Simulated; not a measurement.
**TiCo: single-point calculation**

The run: single-point calculation of TiCo (Pm-3m, 2 atoms in the cell). Method and program: DFT PBE, scalar-relativistic, plane waves, PAW, spin-polarised.

The structure derives from a Materials Project entry. It belongs to a series of runs on one base structure; here: ferrimagnetic in the cell, signs +-. Figures and captions count atoms from 1; the log counts them from 0 in places.

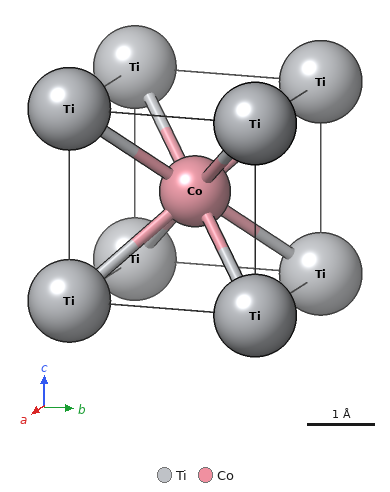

Fig. 1: The structure (ball-and-stick view of the cell of the calculation, seen slightly off an axis).

### The input
```yaml
crystal:
  lattice:
    - [2.9861098613, 0.0, 0.0]
    - [0.0, 2.9861098613, 0.0]
    - [0.0, 0.0, 2.9861098613]
  atoms:
    - { symbol: Ti, position: [0.0, 0.0, 0.0], spin: 0.32 }
    - { symbol: Co, position: [0.5, 0.5, 0.5], spin: -1.35 }
basis:
  ecutwfc: 420
  ecutrho_ratio: 4
kpoints:
  mp_grid: { grid: [12, 12, 12] }
hamiltonian:
  xc: pbe
scf:
  occupations: { method: gaussian, width: 0.05 }
output:
  forces: true
  stress: true
  eigenvalues: true
  populations: true
  write_density: true
  write_potential: true
  elf: true
  volumetric_format: npy
magnetization:
  spin_polarized: true
```

Run as:
```bash
dft run input.yaml --threads 4 --pin off --max-ram 9216MiB --backend cpu --events-out ev --progress --plain --runs-dir out
```

### Output
```
Engine: dft, x86_64-unknown-linux-gnu
Pseudopotentials: kind: paw
Pseudopotential: Ti, paw, valence charge 12, recommended cutoff 420 eV (normal), Ti.paw
Pseudopotential: Co, paw, valence charge 17, recommended cutoff 420 eV (normal), Co.paw
Functional definition: PBE
  parameter kappa = 0.804
  parameter beta = 0.06672455060314922
  exchange = pbe_x(kappa = kappa, mu = beta*pi^2/3)
  correlation = pbe_c(beta = beta)
Crystal: 2 atoms, lattice volume = 26.627 Å³
Basis set: ecut = 420 eV, 485 PW (Γ), exchange–correlation on 40×40×40 points (8 copies of the dense FFT grid, shifted against one another)
Bands: 20, of which v1, the nominal top of the filled ones, is band 15 counted from 1 (14 counted from 0)
Symmetry: 48 space group operations
Space group: Pm-3m (ITA 221), of the structure as read, at distance tolerance 3.0e-5 Å
Magnetic group: BNS 221.92 (UNI 1594), of the structure as read, at distance tolerance 3.0e-5 Å
k-points: 84 of 1728
Non-local potential: Ti, projectors of the file, l = 0: 3, l = 1: 2, l = 2: 3, l = 3: 1
Non-local potential: Co, projectors of the file, l = 0: 3, l = 1: 2, l = 2: 3, l = 3: 1
PAW form: soft (Blöchl's): semilocal exchange-correlation on the pseudo side does not see the compensation charge
PAW one-centre angular grid: Ti, 590 points (default); XC on 64 Gauss nodes
PAW one-centre angular grid: Co, 590 points (default); XC on 64 Gauss nodes
Initial density: superposition of atomic densities (chi_scale 0.1, normalization cell)
Starting moments: Σ|m| = 1.67 μB on 2 of 2 sites
Initial wavefunctions: pseudopotential atomic-orbital guess
Functional: x = pbe(κ = 0.804, μ = 0.2195149727645171), c = pbe(β = 0.06672455060314922)
SCF iter   1: F=—  HF=-7626.617797 eV  |F-HF|=—  |Δ(HF+E_count)|=         —  Δρ=5.35e-2 (↑5.35e-2 ↓4.90e-2)  dr2=1.72e0  dr2_m=1.00e-1  M=-0.928 μB ∫|m|=1.281 μB  β_m=0.30  ethr=3.10e-3  ⟨swp⟩=3.7  Hψ=12558  notcnv=0
Mixer restart at iter 1: flushing history
preconditioner: auto → none  [metal: Δε(μ)=0.010 eV  Ē_g=5.247 eV  σ=0.050 eV  W_gap=0.11  n_scr=6 (ndim 8)  ℏωp=25.9 eV  f_vac=0.000  D(μ)=1.82/eV (n_scr^D=18)  sad-step TF]
SCF iter   2: F=—  HF=-7626.018366 eV  |F-HF|=—  |Δ(HF+E_count)|=   5.99e-1  Δρ=3.68e-2 (↑3.68e-2 ↓1.74e-2)  dr2=7.63e-1  dr2_m=5.32e-2  M=-0.920 μB ∫|m|=1.261 μB  β_m=0.42  ethr=3.10e-3  ⟨swp⟩=2.5  Hψ=6150  notcnv=0  defer=127
SCF iter   3: F=—  HF=-7626.317446 eV  |F-HF|=—  |Δ(HF+E_count)|=   2.99e-1  Δρ=2.31e-2 (↑1.58e-2 ↓2.31e-2)  dr2=2.07e-1  dr2_m=1.90e-2  M=-0.900 μB ∫|m|=1.253 μB  β_m=0.39  ethr=2.63e-3  ⟨swp⟩=2.8  Hψ=6363  notcnv=0  defer=127
SCF iter   4: F=—  HF=-7626.424159 eV  |F-HF|=—  |Δ(HF+E_count)|=   1.07e-1  Δρ=1.24e-2 (↑1.24e-2 ↓5.31e-3)  dr2=2.76e-2  dr2_m=1.12e-2  M=-0.903 μB ∫|m|=1.204 μB  β_m=0.63  ethr=7.15e-4  ⟨swp⟩=2.0  Hψ=5469  notcnv=0  defer=130
SCF iter   5: F=—  HF=-7626.598200 eV  |F-HF|=—  |Δ(HF+E_count)|=   1.74e-1  Δρ=8.78e-3 (↑8.78e-3 ↓3.18e-3)  dr2=2.55e-2  dr2_m=2.98e-3  M=-0.908 μB ∫|m|=1.143 μB  β_m=0.81  ethr=9.52e-5  ⟨swp⟩=2.1  Hψ=5343  notcnv=0  defer=130
SCF iter   6: F=—  HF=-7626.622202 eV  |F-HF|=—  |Δ(HF+E_count)|=   2.40e-2  Δρ=3.02e-3 (↑6.32e-4 ↓3.02e-3)  dr2=1.28e-3  dr2_m=6.47e-4  M=-0.898 μB ∫|m|=1.104 μB  β_m=0.91  ethr=8.79e-5  ⟨swp⟩=2.0  Hψ=5408  notcnv=0  defer=130
SCF iter   7: F=—  HF=-7626.621957 eV  |F-HF|=—  |Δ(HF+E_count)|=   2.45e-4  Δρ=1.13e-3 (↑9.44e-4 ↓1.13e-3)  dr2=8.31e-4  dr2_m=3.49e-6  M=-0.893 μB ∫|m|=1.091 μB  β_m=0.93  ethr=4.41e-6  ⟨swp⟩=1.5  Hψ=4691  notcnv=0  defer=128
SCF iter   8: F=—  HF=-7626.621909 eV  |F-HF|=—  |Δ(HF+E_count)|=   4.87e-5  Δρ=1.88e-4 (↑1.06e-4 ↓1.88e-4)  dr2=7.23e-6  dr2_m=4.38e-6  M=-0.893 μB ∫|m|=1.089 μB  β_m=0.96  ethr=2.86e-6  ⟨swp⟩=2.0  Hψ=4155  notcnv=0  defer=128
SCF iter   9: F=—  HF=-7626.621913 eV  |F-HF|=—  |Δ(HF+E_count)|=   4.53e-6  Δρ=8.00e-5 (↑8.00e-5 ↓4.38e-5)  dr2=3.84e-6  dr2_m=9.40e-8  M=-0.892 μB ∫|m|=1.087 μB  β_m=0.98  ethr=2.49e-8  ⟨swp⟩=2.1  Hψ=4697  notcnv=0  defer=128
SCF iter  10: F=—  HF=-7626.621914 eV  |F-HF|=—  |Δ(HF+E_count)|=   2.99e-7  Δρ=4.83e-6 (↑4.83e-6 ↓1.86e-6)  dr2=6.86e-9  dr2_m=1.72e-9  M=-0.893 μB ∫|m|=1.087 μB  β_m=0.95  ethr=1.32e-8  ⟨swp⟩=2.0  Hψ=4424  notcnv=0  defer=128
SCF iter  11: F=-7626.621914 eV  HF=-7626.621914 eV  |F-HF|=1.12e-10  |Δ(HF+E_count)|=   2.90e-9  Δρ=7.39e-7 (↑6.17e-7 ↓7.39e-7)  dr2=7.07e-11  dr2_m=9.24e-11  M=-0.893 μB ∫|m|=1.087 μB  ethr=2.37e-11  ⟨swp⟩=7.9  Hψ=18658  notcnv=0
SCF 1 converged in 11 iterations: F = -7626.621914 eV  dr2 = 7.07e-11
  greatest PAW one-centre occupation: 1.000 electrons in one spin orbital (limit 2), on the Co atom at site 1 (counted from 0), in its partial waves of l = 1
```

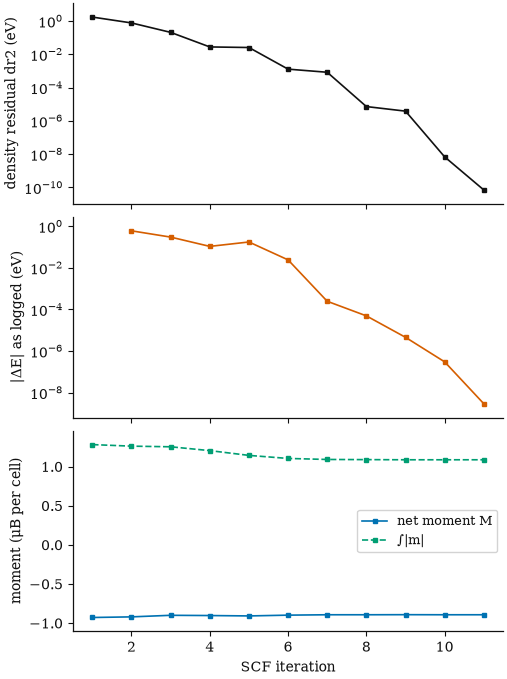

Fig. 2: Convergence of the self-consistent field: density residual dr2, size of the energy change and magnetic moment against the SCF iteration. The residual falls at every step. The net moment stays at −0.9 μB per cell.

```
SCF converged after 11 iterations
Magnetization: -0.8926 μB (14.0537 up, 14.9463 down)
Absolute magnetization: 1.0954 μB (∫|ρ↑−ρ↓|, with the PAW one-centre terms)
Spin contamination: 0.0664 ħ² per cell (⟨S²⟩ above its minimum at these occupations)
Per-site moments (μB) at R_I (Å): [(0.020454322574496184, 1.0667443868305235), (-0.9793351159357113, 1.0667443868305235)]
Free energy (F): -7626.621914 eV
Harris-Foulkes:  -7626.621914 eV  (|F-HF|=1.12e-10)
Internal energy: -7626.618896 eV  (E = F + TS)
E sigma→0 (E₀):  -7626.620405 eV
Entropy (-TS):   -0.003017 eV (-1.509 meV/atom)
Fermi energy:    16.684629 eV
--- Per-component energies (eV) ---
  E_band       = -405.098728
  E_kinetic    = 729.143297
  E_local      = -3883.025701  (includes V_loc(G=0)·N_el)
  E_nonlocal   = 459.802823
  E_hartree    = 1638.883933
  E_xc         = -257.677017
  E_vxc        = -328.726008  (∫ρ·V_xc dr)
  E_paw        = -2562.695549  (= ΣΔE_a)
  E_vpaw       = -660.061458  (= ΣTr[D̂ρ^β])
  E_aug_tail   = 0.000175  (compensation charges beyond the density's cutoff)
  E_ewald      = -3751.050858
  E_smearing   = -0.003017  (= −TS)
  E_closure    = -0.000000  (closes the sum)
  Σ components = -7626.621914   (vs F -7626.621914, Δ=0.00e0)
--- Forces (eV/Å), atoms counted from 1 ---
  atom   1  Ti    -0.00000000     0.00000000     0.00000000
  atom   2  Co     0.00000000    -0.00000000    -0.00000000
  max |Σ_I F_I| component: 9.66e-29 eV/Å
--- Stress (GPa, compression-positive) ---
       -0.186734      -0.000000      -0.000000
        0.000000      -0.186734      -0.000000
        0.000000      -0.000000      -0.186734
  P = ⅓ Tr σ = -0.1867 GPa (-1.867 kbar)
--- Band table (eV; the first three rows and the last of 168) ---
  k-point 0 ↑: bands = ["-77.9553", "-41.2429", "-41.2429", "-41.2429", "-40.4493", "-16.5591", "-16.5591", "-16.5591", "8.9220", "13.1345", "13.1345", "15.3317", "15.3317", "15.3317", "17.7128", "17.7128", "19.4398", "19.4398", "19.4398", "25.5515"]
  k-point 1 ↑: bands = ["-77.9552", "-41.2464", "-41.2428", "-41.2428", "-40.4452", "-16.5799", "-16.5577", "-16.5577", "9.0599", "13.1967", "13.2009", "15.3218", "15.3218", "15.3575", "17.6345", "17.7416", "19.2461", "19.2461", "19.4080", "24.9090"]
  k-point 2 ↑: bands = ["-77.9549", "-41.2556", "-41.2424", "-41.2424", "-40.4343", "-16.6365", "-16.5537", "-16.5537", "9.4639", "13.3572", "13.3962", "15.2977", "15.2977", "15.4304", "17.4056", "17.8077", "18.7796", "18.7796", "19.3190", "23.5322"]
  k-point 83 ↓: bands = ["-79.1071", "-42.3912", "-42.3912", "-42.3912", "-40.3515", "-16.7760", "-16.7760", "-16.7760", "13.8317", "13.8317", "13.8317", "14.5448", "14.5448", "14.5448", "15.1416", "15.1416", "19.8656", "19.8656", "23.4712", "24.9383"]
--- Löwdin populations: 2 sites ---
  site symbol       q [e]    m [muB]
     0     Ti     11.8318     0.0304
     1     Co     16.8063    -0.9626
  spilling = 0.012480 (of n_electrons = 29.000000)
```

### File populations.tsv
```
# site	symbol	l	j	q_up	q_dn
# orbitals = lowdin
# n_electrons = 29.000000
# spilling = 0.012480
0	Ti	0_3S	-	0.965012	0.965385
0	Ti	0_4S	-	0.473536	0.469822
0	Ti	1_3P	-	2.996591	2.996319
0	Ti	2_3D	-	1.495924	1.469181
1	Co	0_3S	-	0.990265	0.990029
1	Co	0_4S	-	0.447216	0.472111
1	Co	1_3P	-	2.996796	2.996959
1	Co	2_3D	-	3.487594	4.425353
```

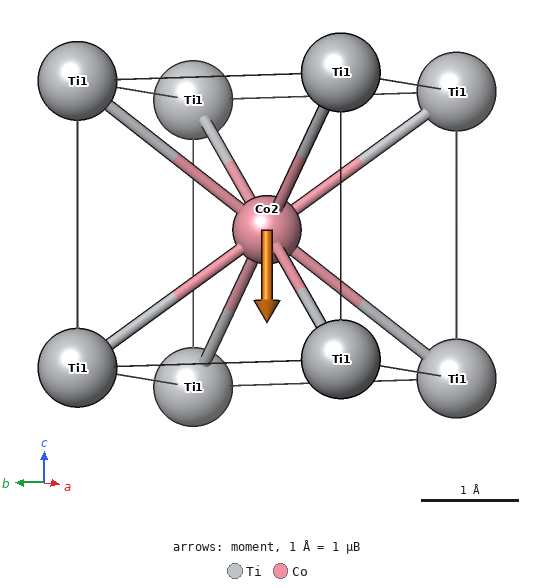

Fig. 3: Magnetic moments of the sites as orange arrows (ball-and-stick view of the cell of the calculation, seen at an oblique angle; atoms are numbered from 1 in the order of the input); small moments hardly show. The run is collinear, so the axis drawn is arbitrary. Site moments: Co2 (−0.98 μB). They are counted near the atoms and needn't add up to the moment of the cell.

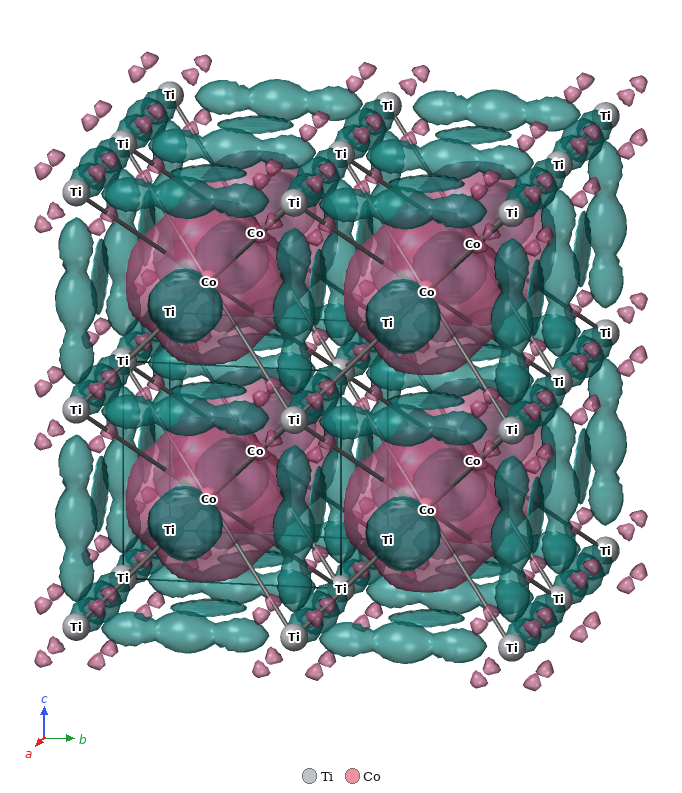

Fig. 4: Isosurfaces of the spin density (up minus down) at +0.01 (teal) and −0.01 e/Å³ (pink), seen slightly off an axis. Sticks mark near contacts. The outline is the cell set on symmetry axes. The cell of the calculation (2 atoms) carries 0.9 μB net. In a PAW calculation such maps are meaningful between the atoms, not at the nuclei.

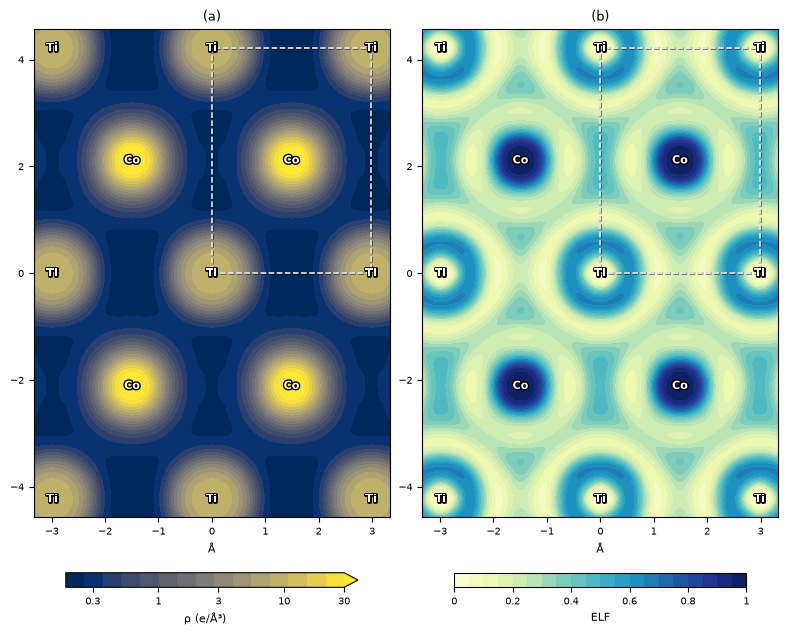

Fig. 5: (a) valence charge density (pseudo); (b) ELF on the (101) plane of the conventional cell. Atoms in the plane: Ti and Co. Ti–Co (2.59 Å): the density is about 0.29 e/Å³ at the midpoint; the ELF is about 0.25 at the midpoint; no shared electron pair. Away from the nuclei the density in this plane falls to 0.18 e/Å³ at its lowest. The strong features right at Ti and Co lie inside the PAW spheres (semicore, d or f shells) and say nothing about bonding.

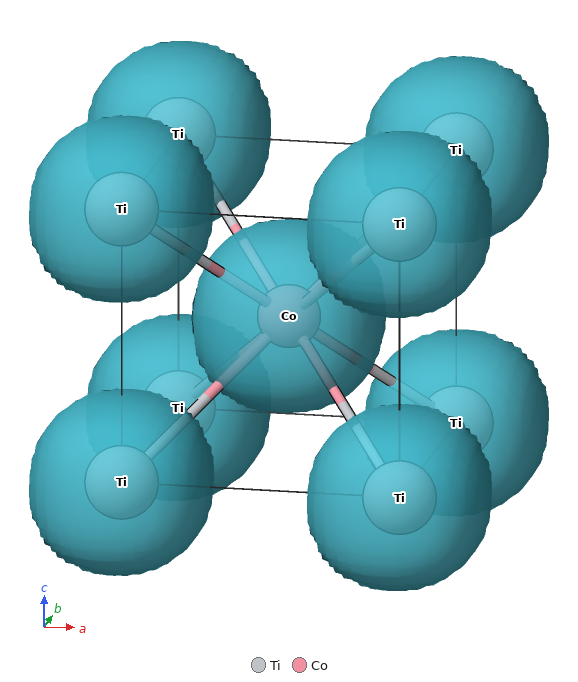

Fig. 6: Isosurface of the valence electron density at 0.4 e/Å³ (cyan), seen slightly off an axis. Sticks mark near contacts. The outline is the cell set on symmetry axes. At this value the density breaks into separate islands; it holds about 85 % of the electrons treated as valence (semicore included). It is pinched off along the Ti–Co (2.59 Å) contacts. On the grid the lowest density along these lines, outside the cores, is 0.28 e/Å³ (Ti–Co, 2.59 Å).

### Results in brief

| quantity | value |
| --- | --- |
| outcome | converged |
| space group (tolerance 0.01 Å) | Pm-3m (221) |
| electrons treated | 29 |
| free energy | −7626.6219 eV |
| Fermi energy | 16.685 eV |
| gap on the k-point mesh | none (metallic) |
| net moment of the cell | −0.89 μB |
| integrated absolute moment | 1.10 μB |
| pressure | −0.19 GPa |
| largest force (length of the vector) | under 0.001 eV/Å |
| hardware | 4 threads of Intel Xeon @ 2.50GHz (Skylake/Cascade Lake), 189 GiB of memory available, shared host |
| wall time | 8.4 s (CPU time 18 s) |
| peak memory | 0.44 GiB |
